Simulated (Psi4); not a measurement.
# BHLYP/def2-SVP run of C5H6 (2-methyl-1-buten-3-yne)

What is the energy change on altering one bond length of C5H6 (2-methyl-1-buten-3-yne) at BHLYP/def2-SVP? 

The results are computed with Psi4 1.11.

**Measured values to compare with.**

NIST CCCBDB quotes, for the gas: dipole moment 0.51 D.

How close the calculation comes is told below.

## Step 1: The structure to begin with

C5H6 has 11 atoms, charge 0, and is taken as a singlet. SMILES: `C#CC(=C)C`. The shape is that of a PBE0-D4/def2-TZVP optimisation.

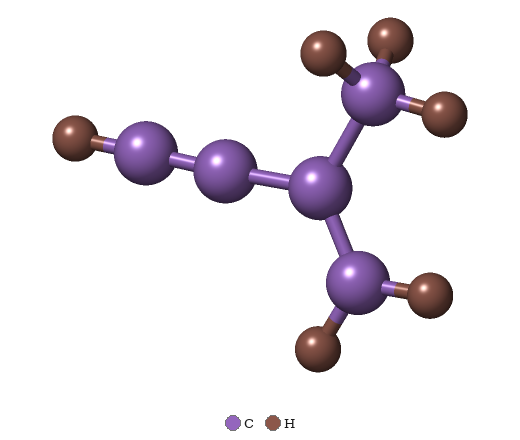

The structure, seen from a chosen angle (carbon purple, hydrogen brown).

## Step 2: Energy and gradient at BHLYP/def2-SVP

File calc.py:

```python
import psi4

psi4.set_memory('1600 MB')
psi4.set_num_threads(1)
psi4.set_output_file('output.dat', False)

geom = psi4.geometry("""
C     -2.54187061     3.33650045     1.93432366
C     -1.48664754     1.57981104     0.95034327
C     -0.13795001    -0.44956585    -0.19936611
C     -1.35757925    -2.47459636    -1.07884464
C      2.67679706    -0.15155604    -0.34563091
H     -3.50147354     4.87681621     2.80076309
H     -0.33051310    -4.01623493    -1.95246503
H     -3.39262531    -2.63390027    -0.94599690
H      3.48200936     0.07596699     1.54296138
H      3.17228325     1.54012679    -1.42182994
H      3.54153573    -1.79108242    -1.24551849
units au
symmetry c1
""")

options = {'basis': 'def2-SVP', 'puream': True, 'e_convergence': 1e-09, 'd_convergence': 1e-08, 'scf_type': 'pk', 'dft_radial_points': 99, 'dft_spherical_points': 590}
psi4.set_options(options)

energy_value = psi4.gradient('BHHLYP')
print('gradient / Eh bohr^-1')
print(energy_value.np.round(6))
```

On the command line:

```console
$ python calc.py
```

output.dat:

```text
[...]
  Running in c1 symmetry.
[...]
  Nuclear repulsion =  143.477209800662166
[...]
  Multiplicity = 1
[...]
  Nalpha       = 18
  Nbeta        = 18
[...]
    Number of basis functions: 100
[...]
   @RKS iter   1:  -193.57139794178090   -6.24647e-01   5.93936e-03 ADIIS/DIIS
[...]
   @RKS iter  12:  -193.78357031924756   -1.36140e-11   6.66705e-09 DIIS
[...]
    Orbital Energies [Eh]
    ---------------------
    Doubly Occupied:
       1A    -10.623342     2A    -10.598556     3A    -10.597168
       4A    -10.596319     5A    -10.592894     6A     -0.933713
       7A     -0.839375     8A     -0.791213     9A     -0.690494
      10A     -0.596594    11A     -0.558005    12A     -0.516674
      13A     -0.492280    14A     -0.456252    15A     -0.437376
      16A     -0.377872    17A     -0.331823    18A     -0.287350
[...]
  @RKS Final Energy:  -193.78357031924756
   => Energetics <=
    Nuclear Repulsion Energy =            143.4772098006621661
    One-Electron Energy =                -542.9758528513207239
    Two-Electron Energy =                 220.8749952010629158
    DFT Exchange-Correlation Energy =     -15.1599224696519421
    Empirical Dispersion Energy =           0.0000000000000000
    VV10 Nonlocal Energy =                  0.0000000000000000
    Total Energy =                       -193.7835703192475592
[...]
 Multipole Moments:
 ------------------------------------------------------------------------------------
     Multipole            Electronic (a.u.)      Nuclear  (a.u.)        Total (a.u.)
 ------------------------------------------------------------------------------------
 L = 1.  Multiply by 2.5417464519 to convert [e a0] to [Debye]
 Dipole X            :         -2.7119081            2.8788299            0.1669218
 Dipole Y            :          1.8104137           -1.8734358           -0.0630221
 Dipole Z            :          1.1836502           -1.2326114           -0.0489612
 Magnitude           :                                                    0.1850185
[...]
  -Total Gradient:
     Atom            X                  Y                   Z
    ------   -----------------  -----------------  -----------------
       1       -0.001547527251     0.003250883736     0.001781586273
       2        0.004448361146    -0.007322337880    -0.004108565622
       3       -0.000921681863     0.005818286994     0.002988069542
       4       -0.001195501044    -0.001310481347    -0.000523512038
       5       -0.000840599696     0.000224058140     0.000072350070
       6        0.000913963641    -0.001626587184    -0.000901668831
       7       -0.000190732144     0.000796403981     0.000412657489
       8        0.000968445808     0.000228072061     0.000005188882
       9       -0.000441035332     0.000123971194    -0.000433429664
      10       -0.000402470173    -0.000410346538     0.000493199177
      11       -0.000791950343     0.000229438954     0.000214872235
[...]
```

Standard output:

```text
gradient / Eh bohr^-1
[[-1.548e-03  3.251e-03  1.782e-03]
 [ 4.448e-03 -7.322e-03 -4.109e-03]
 [-9.220e-04  5.818e-03  2.988e-03]
 [-1.196e-03 -1.310e-03 -5.240e-04]
 [-8.410e-04  2.240e-04  7.200e-05]
 [ 9.140e-04 -1.627e-03 -9.020e-04]
 [-1.910e-04  7.960e-04  4.130e-04]
 [ 9.680e-04  2.280e-04  5.000e-06]
 [-4.410e-04  1.240e-04 -4.330e-04]
 [-4.020e-04 -4.100e-04  4.930e-04]
 [-7.920e-04  2.290e-04  2.150e-04]]
```

It took 19 s on 1 thread of AMD EPYC 9R45 (Zen 5), shared host; peak memory 0.78 GiB.

## Step 3: The distorted shape at the same level

File job.dat:

```
memory 1600 MB

molecule molecule1 {
  C     -1.701933     2.302525     1.327786
  C     -1.143533     1.372925     0.807086
  C     -0.073000    -0.237900    -0.105500
  C     -0.718400    -1.309500    -0.570900
  C      1.416500    -0.080200    -0.182900
  H     -2.209733     3.117625     1.786286
  H     -0.174900    -2.125300    -1.033200
  H     -1.795300    -1.393800    -0.500600
  H      1.842600     0.040200     0.816500
  H      1.678700     0.815000    -0.752400
  H      1.874100    -0.947800    -0.659100
  symmetry c1
}

set puream true
set e_convergence 1e-09
set d_convergence 1e-08
set scf_type pk
set dft_radial_points 99
set dft_spherical_points 590

gradient('bhhlyp/def2-SVP')
```

On the command line:

```console
$ psi4 job.dat job.out -n 1
```

job.out:

```text
[...]
  Running in c1 symmetry.
[...]
  Nuclear repulsion =  130.721473144897374
[...]
  Multiplicity = 1
[...]
  Nalpha       = 18
  Nbeta        = 18
[...]
    Number of basis functions: 100
[...]
   @RKS iter   1:  -193.43328440925185   -1.05021e+00   6.35533e-03 DIIS/ADIIS
[...]
   @RKS iter  12:  -193.66200599072198   -1.75646e-11   9.51016e-09 DIIS
[...]
    Orbital Energies [Eh]
    ---------------------
    Doubly Occupied:
       1A    -10.689600     2A    -10.618146     3A    -10.616958
       4A    -10.606478     5A    -10.578013     6A     -0.917543
       7A     -0.825959     8A     -0.805606     9A     -0.629446
      10A     -0.592689    11A     -0.546080    12A     -0.519833
      13A     -0.501869    14A     -0.460623    15A     -0.396597
      16A     -0.342585    17A     -0.322131    18A     -0.315263
[...]
  @RKS Final Energy:  -193.66200599072198
   => Energetics <=
    Nuclear Repulsion Energy =            130.7214731448973737
    One-Electron Energy =                -517.3583939376385388
    Two-Electron Energy =                 208.0293440862303100
    DFT Exchange-Correlation Energy =     -15.0544292842111034
    Empirical Dispersion Energy =           0.0000000000000000
    VV10 Nonlocal Energy =                  0.0000000000000000
    Total Energy =                       -193.6620059907219797
[...]
 Multipole Moments:
 ------------------------------------------------------------------------------------
     Multipole            Electronic (a.u.)      Nuclear  (a.u.)        Total (a.u.)
 ------------------------------------------------------------------------------------
 L = 1.  Multiply by 2.5417464519 to convert [e a0] to [Debye]
 Dipole X            :         -2.7588529            3.3042800            0.5454272
 Dipole Y            :          1.9168358           -2.5136087           -0.5967729
 Dipole Z            :          1.2415008           -1.5952908           -0.3537900
 Magnitude           :                                                    0.8824942
[...]
  -Total Gradient:
     Atom            X                  Y                   Z
    ------   -----------------  -----------------  -----------------
       1       -0.001517693389     0.003850529881     0.002072247411
       2       -0.050736093303     0.075599217452     0.042885493922
       3        0.027213782554    -0.023294426075    -0.014435288066
       4        0.013048487603    -0.033464271431    -0.017995300808
       5        0.011331956558    -0.022984519607    -0.012709951784
       6        0.001187174778    -0.002195917308    -0.001213911437
       7       -0.003765954963    -0.001370651566    -0.000293692886
       8        0.001103155324     0.001324549847     0.000537597057
       9       -0.001040324457     0.000239195476     0.000014928959
      10       -0.001048229723    -0.000039657357     0.000413641132
      11        0.004223443903     0.002336102568     0.000724339434
[...]
```

Run time: 17 s. Hardware: 1 thread of AMD EPYC 9R45 (Zen 5), shared host; peak memory 0.77 GiB.

## Step 4: Results

At BHLYP/def2-SVP:

| quantity | value |
| --- | --- |
| first shape: total energy | -193.78357 Eh |
| first shape: dipole moment | 0.47 D |
| first shape: HOMO energy | -7.82 eV |
| first shape: LUMO energy | 0.58 eV |
| first shape: HOMO–LUMO gap | 8.40 eV |
| first shape: largest force on an atom | 0.489 eV/Å |
| distorted shape: total energy | -193.66201 Eh |
| distorted shape: dipole moment | 2.24 D |
| distorted shape: HOMO energy | -8.58 eV |
| distorted shape: LUMO energy | -0.10 eV |
| distorted shape: HOMO–LUMO gap | 8.47 eV |
| distorted shape: largest force on an atom | 5.175 eV/Å |
| energy change with the C2–C3 bond stretched from 1.426 to 2.139 Å | 3.308 eV |

With the C2–C3 bond stretched from 1.426 to 2.139 Å the energy rises by 3.31 eV (319 kJ/mol). The first shape isn't relaxed at this level, so the change isn't measured from a minimum. The largest force (first shape) is 0.49 eV/Å: the shape isn't a stationary point for this species at this level. Experiment gives 0.51 D for the dipole moment (NIST CCCBDB), so the computed value is 0.04 D (8 %) too low.
